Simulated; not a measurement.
# The crystal structure of BN

BN, monoclinic, space group Cm (No. 8), with a = 4.310 Å, b = 2.489 Å, c = 3.538 Å and β = 114.4°. Cell and atoms were relaxed with LDA.

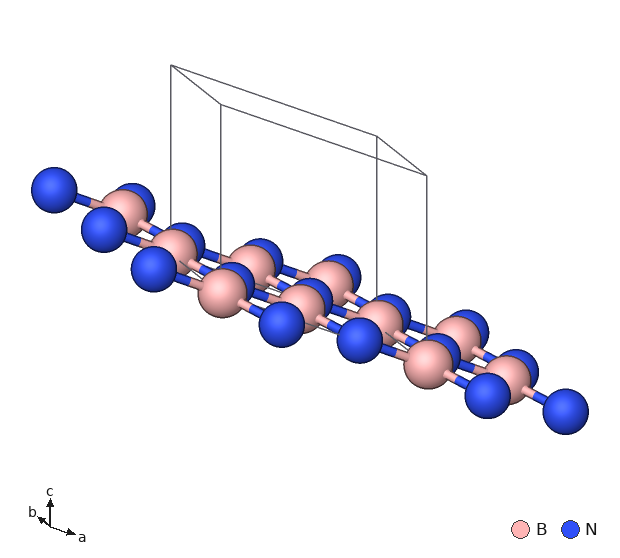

The frame is the conventional cell. Atoms beyond the cell are drawn where they complete the neighbours of those inside.

Around each B lie three N, in a flat triangle, 1.44 Å away. Each N is bound to three B. The bonds drawn link the atoms into layers; none run from one layer to the next.

The conventional cell holds 2 formula units in 34.6 Å³, which makes a density of 2.38 g/cm³. This is not the usual form of BN, which has the space group P6₃/mmc.

Cost of the run (cell relaxation, LDA, BN, 2 atoms, k-mesh 12×12×12, cutoff 420 eV): 2.8 min of wall time on 2 threads of Arm Neoverse V2, shared host.
